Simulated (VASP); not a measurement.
# Band structure of CdCl₂, by element

CdCl₂ in the trigonal space group R3̄m; a = 3.850 Å and c = 17.460 Å. Calculated in VASP with the PBEsol functional (12 × 12 × 12 k-points). The size of the dots shows how much of each state lies on each element, as shares of the weight projected on atoms.

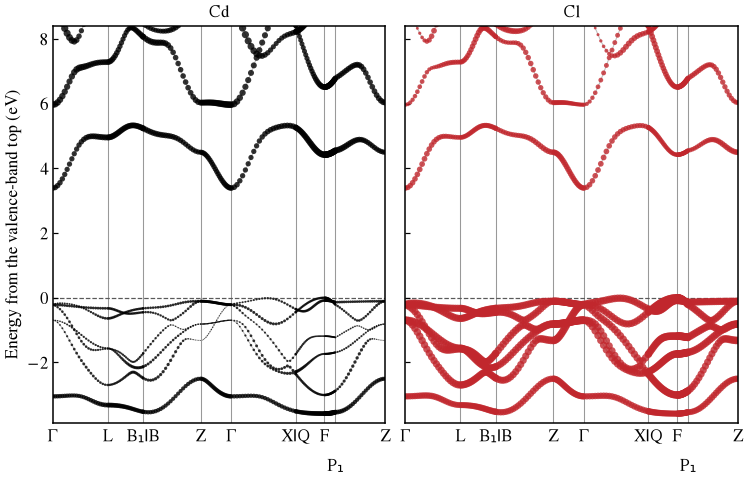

At the valence-band top, at F, 90 % of the weight lies on Cl and 10 % on Cd. At the conduction-band bottom, at Γ, 51 % of the weight lies on Cd and 49 % on Cl. On the lines shown, the highest filled state is at F, the lowest empty one at Γ. The gap between them is 3.39 eV and indirect; the smallest vertical gap is 3.60 eV, at Γ. Another maximum, between X and Γ (about 43 % of the way from X), lies only 15 meV lower. Gaps from PBEsol tend to fall short of measured ones, often by a third or more. The run leaves out spin–orbit coupling, which splits some of these bands by up to a few tenths of an eV.

Measured cost: 1.9 min on 4 MPI ranks of AMD EPYC 9R45 (Zen 5), shared host (VASP, SCF and bands, PBEsol, CdCl2, 3 atoms, k-mesh 12×12×12, cutoff 400 eV).
